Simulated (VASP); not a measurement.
# AlN: structure and properties in VASP

Aim: relax AlN with r2SCAN, compute its properties on that cell and hold them against experiment. The steps: relaxing cell and atoms (r2SCAN), density, ELF and potential (r2SCAN), bands along the symmetry lines (r2SCAN), density of states (r2SCAN), zone-centre phonons (r2SCAN), optical spectrum (r2SCAN), independent-particle dielectric function (r2SCAN), band structure (HSE06) and bands along the symmetry lines (TB-mBJ). Left out of this account: 1 further run (core levels: core levels are not valid at this level). The start is a cell from a database of measured crystal structures.

Main program and level: VASP 6.6.1; r2SCAN; plane waves and PAW (Al, N), in the first sound run; inputs show where later runs differ.

Experimental background.

For AlN, wurtzite (literature value), “Electronic structure and chemical bonding anisotropy investigation of wurtzite AlN” (2011, arxiv:1112.6088) quotes earlier work: lattice constant a (a lattice parameter, reported experimental value) 3.111 Å [Literature experimental value cited in the paper's theory part].

“Structural, Surface and Optical Studies of m- and c-Face AlN Crystals Grown by Physical Vapor Transport Method” (2023, pmc:10004678) reports for AlN, wurtzite, by micro-Raman, 532 nm excitation (m-face PVT-grown bulk crystal, 300 K): Raman mode (E2(low)) about 247.6 cm⁻¹; Raman mode (A1(TO)) about 610.4 cm⁻¹ [m-face sample; 325 nm excitation gives 609.2 cm-1]; Raman mode (E2(high)) about 656.1 cm⁻¹ [stress-sensitive mode; residual stress in the crystal is evaluated from it]; Raman mode (E1(TO)) about 669.1 cm⁻¹.

**1. Starting point**

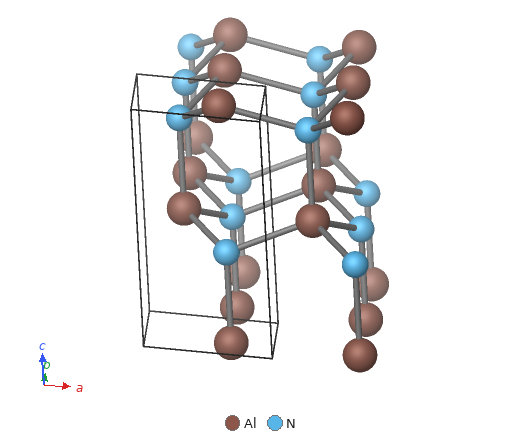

Start, viewed slightly off an axis; aluminium brown, nitrogen blue. 2×3×1 cells are drawn. Some periodic images of atoms are drawn too.

**2. Relaxing cell and atoms (r2SCAN)**

The start need not lie at this functional's minimum. ISIF = 3 frees volume, shape and positions, and EDIFFG sets the threshold on forces and stress at which the search stops. r2SCAN adds the kinetic-energy density, costs more than a GGA and is run with LASPH.

INCAR

```
SYSTEM = AlN
PREC = Accurate
ENCUT = 520
EDIFF = 1E-06
NELM = 100
ISMEAR = 0
SIGMA = 0.05
LREAL = .FALSE.
ALGO = Normal
METAGGA = R2SCAN
LASPH = .TRUE.
NBANDS = 14
LORBIT = 11
LWAVE = .FALSE.
LCHARG = .FALSE.
KPAR = 4
IBRION = 2
NSW = 60
ISIF = 3
EDIFFG = -0.01
```

POSCAR

```
AlN
1.0
    3.1100000000      0.0000000000      0.0000000000
   -1.5550000000      2.6933390058      0.0000000000
    0.0000000000      0.0000000000      4.9800000000
Al N
2 2
Direct
    0.6666666667      0.3333333333      0.0000000000
    0.3333333333      0.6666666667      0.5000000000
    0.6666666667      0.3333333333      0.3820000000
    0.3333333333      0.6666666667      0.8820000000
```

KPOINTS

```
Automatic mesh
0
Gamma
8 8 5
0 0 0
```

PAW data sets: Al and N (PBE family, release 64).

Run with:

```bash
mpirun -np 4 vasp_std
```

The log of the run:

```text
[banner, memory and clock lines left out]
running    4 mpi-ranks, on    1 nodes
 distrk:  each k-point on    1 cores,    4 groups
 distr:  one band on    1 cores,    1 groups

 POSCAR found type information on POSCAR AlN
 POSCAR found :  2 types and       4 ions
|                                                                             |
|               ----> ADVICE to this user running VASP <----                  |
|                                                                             |
|     You enforced a specific xc type in the INCAR file but a different       |
|     [... a line on the potential file left out ...]
|     I HOPE YOU KNOW WHAT YOU ARE DOING!                                     |
|                                                                             |

 LDA part: xc-table for (None), standard interpolation
 POSCAR, INCAR and KPOINTS ok, starting setup
 FFT: planning ... GRIDC
 FFT: planning ... GRID_SOFT
 FFT: planning ... GRID
 WAVECAR not read
 entering main loop
       N       E                     dE             d eps       ncg     rms          rms(c)
DAV:   1     0.367619969836E+02    0.36762E+02   -0.76431E+03   840   0.105E+03
DAV:   2    -0.431388624491E+02   -0.79901E+02   -0.73251E+02  1202   0.212E+02
DAV:   3    -0.470831286543E+02   -0.39443E+01   -0.39264E+01  1116   0.485E+01
DAV:   4    -0.471110390644E+02   -0.27910E-01   -0.27906E-01   978   0.480E+00
DAV:   5    -0.471114171355E+02   -0.37807E-03   -0.37805E-03  1128   0.567E-01    0.125E+01
DAV:   6    -0.381333262199E+02    0.89781E+01   -0.10036E+01  1038   0.232E+01    0.519E+00
DAV:   7    -0.384141504315E+02   -0.28082E+00   -0.14199E+00  1062   0.820E+00    0.337E+00
DAV:   8    -0.384677975053E+02   -0.53647E-01   -0.10284E-01   930   0.331E+00    0.914E-01
DAV:   9    -0.384555031384E+02    0.12294E-01   -0.34635E-02  1056   0.149E+00    0.230E-01
DAV:  10    -0.384560342713E+02   -0.53113E-03   -0.32130E-03  1032   0.406E-01    0.112E-01
DAV:  11    -0.384559724310E+02    0.61840E-04   -0.13612E-04  1080   0.107E-01    0.270E-02
DAV:  12    -0.384559722725E+02    0.15848E-06   -0.90968E-06  1032   0.252E-02
   1 F= -.38455972E+02 E0= -.38455972E+02  d E =-.384560E+02
 curvature:   0.00 expect dE= 0.000E+00 dE for cont linesearch  0.000E+00
 trial: gam= 0.00000 g(F)=  0.503E-04 g(S)=  0.230E-02 ort = 0.000E+00 (trialstep = 0.100E+01)
 search vector abs. value=  0.235E-02
 bond charge predicted
       N       E                     dE             d eps       ncg     rms          rms(c)
DAV:   1    -0.384592048360E+02   -0.32324E-02   -0.74529E-02   990   0.240E+00    0.391E-01
DAV:   2    -0.384558608998E+02    0.33439E-02   -0.85379E-03  1050   0.739E-01    0.118E-01
DAV:   3    -0.384557939753E+02    0.66924E-04   -0.75950E-04   966   0.214E-01    0.452E-02
DAV:   4    -0.384557576974E+02    0.36278E-04   -0.24650E-05  1086   0.453E-02    0.179E-02
DAV:   5    -0.384557425706E+02    0.15127E-04   -0.30024E-06  1056   0.143E-02    0.379E-03
DAV:   6    -0.384557418720E+02    0.69866E-06   -0.21831E-07   666   0.403E-03
   2 F= -.38455742E+02 E0= -.38455742E+02  d E =0.230401E-03
 trial-energy change:    0.000230  1 .order    0.000086   -0.002347    0.002518
 step:   0.4384(harm=  0.4824)  dis= 0.00034  next Energy=   -38.456475 (dE=-0.502E-03)
 bond charge predicted
       N       E                     dE             d eps       ncg     rms          rms(c)
DAV:   1    -0.384574616455E+02   -0.17191E-02   -0.23693E-02   972   0.135E+00    0.221E-01
DAV:   2    -0.384564107021E+02    0.10509E-02   -0.27465E-03  1050   0.419E-01    0.660E-02
DAV:   3    -0.384564342416E+02   -0.23540E-04   -0.23874E-04   990   0.120E-01    0.255E-02
DAV:   4    -0.384564443836E+02   -0.10142E-04   -0.78868E-06  1086   0.255E-02    0.996E-03
DAV:   5    -0.384564500380E+02   -0.56544E-05   -0.88771E-07   648   0.807E-03    0.200E-03
DAV:   6    -0.384564503808E+02   -0.34283E-06   -0.20839E-07   504   0.380E-03
   3 F= -.38456450E+02 E0= -.38456450E+02  d E =-.478108E-03
 curvature:  -0.24 expect dE=-0.542E-05 dE for cont linesearch -0.312E-05
 trial: gam=-0.06491 g(F)=  0.101E-04 g(S)=  0.125E-04 ort = 0.175E-03 (trialstep = 0.888E+00)
 search vector abs. value=  0.982E-05
 reached required accuracy - stopping structural energy minimisation
```

Wall time 30 s (4 MPI ranks of Intel Xeon Platinum 8259CL at 2.50GHz (Skylake/Cascade Lake), shared host); peak memory 0.64 GiB; 2 min of CPU time.

Lines that name or quote the potential files are left out of all logs, and their timing lines are given in words.

OUTCAR, selected parts (step 2):

```text
ion  position               nearest neighbor table
   1  0.667  0.333  0.000-   4 1.89   4 1.89   4 1.89   3 1.90   2 3.07   2 3.07   2 3.07   2 3.07
                             2 3.07   2 3.07
   2  0.333  0.667  0.500-   3 1.89   3 1.89   3 1.89   4 1.90   1 3.07   1 3.07   1 3.07   1 3.07
                             1 3.07   1 3.07
   3  0.667  0.333  0.382-   2 1.89   2 1.89   2 1.89   1 1.90
   4  0.333  0.667  0.882-   1 1.89   1 1.89   1 1.89   2 1.90

  LATTYP: Found a hexagonal cell.
 ALAT       =     3.1100000000
 C/A-ratio  =     1.6012861736

 Subroutine GETGRP returns: Found 12 space group operations
 (whereof  6 operations were pure point group operations)

The static configuration has the point symmetry C_3v.
 The point group associated with its full space group is C_6v.

 Found     30 irreducible k-points:

   k-points           NKPTS =     30   k-points in BZ     NKDIM =     30   number of bands    NBANDS=     14

   dimension x,y,z NGX =    24 NGY =   24 NGZ =   40
   dimension x,y,z NGXF=    48 NGYF=   48 NGZF=   80

   ENCUT  =  520.0 eV  38.22 Ry    6.18 a.u.   5.78  5.78  9.26*2*pi/ulx,y,z

   NELECT =      16.0000    total number of electrons

 k-points in reciprocal lattice and weights: Automatic mesh
   0.00000000  0.00000000  0.00000000       0.003
   0.12500000  0.00000000  0.00000000       0.019
   0.25000000  0.00000000  0.00000000       0.019
   0.37500000 -0.00000000  0.00000000       0.019
   0.50000000  0.00000000  0.00000000       0.009
   0.12500000  0.12500000  0.00000000       0.019
   0.25000000  0.12500000  0.00000000       0.038
   0.37500000  0.12500000  0.00000000       0.038
   0.25000000  0.25000000  0.00000000       0.019
[...]
0.25000000  0.25000000  0.40000000       0.038
   0.37500000  0.25000000  0.40000000       0.038

 average (electrostatic) potential at core
       1 -74.4982       2 -74.4982       3 -62.7114       4 -62.7114

 E-fermi :   6.2246

 k-point     1 :       0.0000    0.0000    0.0000
  band No.  band energies     occupation
    ...
      4       5.0437      2.00000
      5       5.0437      2.00000
      6       5.7066      2.00000
      7       5.7066      2.00000
      8       5.9395      2.00000
      9      10.8688      0.00000
     10      13.4824      0.00000
     11      17.5693      0.00000
     12      17.9831      0.00000
     13      17.9831      0.00000
    ...

 k-point     2 :       0.1250    0.0000    0.0000
  band No.  band energies     occupation
    ...
      4       4.1777      2.00000
      5       4.7963      2.00000
      6       4.8942      2.00000
      7       5.6695      2.00000
      8       5.8464      2.00000
      9      11.7001      0.00000
     10      14.2286      0.00000
     11      16.6119      0.00000
     12      16.9119      0.00000
     13      18.5846      0.00000
    ...

 k-point     3 :       0.2500    0.0000    0.0000
  band No.  band energies     occupation
    ...
      4       2.4381      2.00000
      5       3.4437      2.00000
      6       4.3220      2.00000
      7       5.4955      2.00000
      8       5.5039      2.00000
      9      12.8871      0.00000
     10      14.3418      0.00000
     11      14.8480      0.00000
     12      16.9691      0.00000
     13      18.4452      0.00000
    ...

  Total       -0.0226669     -0.0226669     -0.0034166      0.0000000      0.0000000      0.0000000
  in kB       -0.8740922     -0.8740922     -0.1317540      0.0000000      0.0000000      0.0000000
  external PRESSURE =      -0.6266461 kB  Pullay stress =       0.0000000 kB

  energy-cutoff  :      520.00
  volume of cell :       41.55
      direct lattice vectors                 reciprocal lattice vectors
     3.105702482  0.000000000  0.000000000     0.321988344  0.185900057  0.000000000
    -1.552851241  2.689617246  0.000000000     0.000000000  0.371800114  0.000000000
    -0.000000000 -0.000000000  4.973887517     0.000000000  0.000000000  0.201049983

 POSITION                                       TOTAL-FORCE (eV/Angst)
 -----------------------------------------------------------------------------------
      1.55285      0.89654      0.00034        -0.000000     -0.000000      0.007239
     -0.00000      1.79308      2.48728        -0.000000     -0.000000      0.007239
      1.55285      0.89654      1.89969         0.000000      0.000000     -0.007239
     -0.00000      1.79308      4.38663         0.000000      0.000000     -0.007239
 -----------------------------------------------------------------------------------
    total drift:                               -0.000000     -0.000000     -0.018415

  FREE ENERGIE OF THE ION-ELECTRON SYSTEM (eV)
  ---------------------------------------------------
  free  energy   TOTEN  =       -38.4564503808 eV

  energy  without entropy=      -38.4564503808  energy(sigma->0) =      -38.45645038

 reached required accuracy - stopping structural energy minimisation

 total charge
# of ion       s       p       d       tot
------------------------------------------
    1        0.368   0.451   0.000   0.818
    2        0.368   0.451   0.000   0.818
    3        1.230   2.675   0.000   3.905
    4        1.230   2.675   0.000   3.905
--------------------------------------------------
tot          3.196   6.250   0.000   9.446

[... 3 further parts left out ...]
```

The gap is read on the k-mesh alone, so it is an upper bound where the band edges lie off the mesh. The PAW data sets were made with PBE, which is usual practice but a small mismatch for other functionals. The run keeps the 12 symmetry operations of its start, so it cannot find a distortion of lower symmetry.

Step by step:

```csv
step,energy less that of the first step (eV),largest force (eV/Å),pressure (GPa),volume (Å³)
1,0.0000,0.0162,-0.97,41.71
2,0.0002,0.0041,1.07,41.34
3,-0.0005,0.0072,-0.06,41.55
```

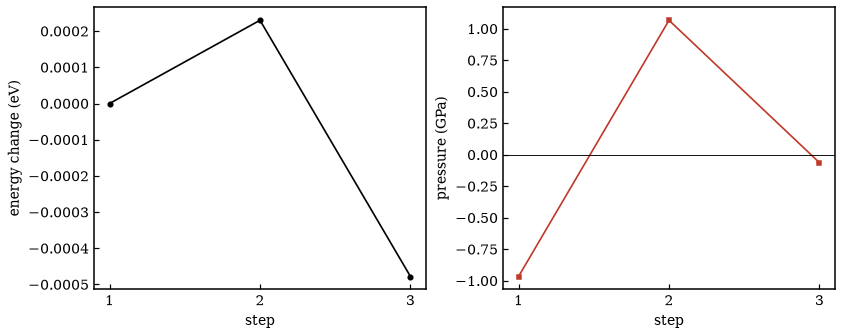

Energy and pressure along the relaxation.

```csv
"conventional cell, symmetrised",before,after,change
a (Å),3.110,3.106,-0.1 %
b (Å),3.110,3.106,-0.1 %
c (Å),4.980,4.974,-0.1 %
volume (Å³/atom),10.43,10.39,-0.4 %
```

Final coordinates:

```xyz
4
Lattice="3.1057 0.0000 0.0000 -1.5529 2.6896 0.0000 0.0000 0.0000 4.9739" Properties=species:S:1:pos:R:3 pbc="T T T"
Al    1.5529    0.8965    0.0003
Al    0.0000    1.7931    2.4873
N     1.5529    0.8965    1.8997
N     0.0000    1.7931    4.3866
```

This step gave:

```yaml
electrons: 16
bands: 14
irreducible_k_points: 30
symmetry_operations: 12
free_energy_toten: -38.46 eV
fermi_energy: 6.225 eV
pressure: -0.06266 GPa
metallic: no
valence_top_at_k: 0, 0, 0
conduction_bottom_at_k: 0, 0, 0
least_direct_gap_at_k: 0, 0, 0
scf_cycles_over_all_ionic_steps: 24
gap_on_the_k_mesh: 4.929 eV
least_direct_gap_on_the_k_mesh: 4.929 eV
```

It ends with a largest force of 0.007 eV/Å and a pressure of -0.06 GPa. The volume lies -0.4 % from that of the database's start, which holds the thermal and zero-point expansion of its experiment.

[end of part 1 of 5]

[Lines on the potential files, build, host, timing and source positions are cut from VASP's logs without a mark.]

[Logs are printed without paths, hosts, clocks, repeated set-up lines and the standing remarks that a program may print on its own settings, such as how far it seeks lower states.]

[Hosts, paths, dates, database ids (printed as entryN), source tags and the programs' standing remarks are cut or masked in the printed files.]

[A measured line is paired with the nearest computed mode of its activity, which favours agreement.]

[In band tables of VASP the shares of atoms and orbitals are scaled to a sum of 1 inside the atoms' spheres.]
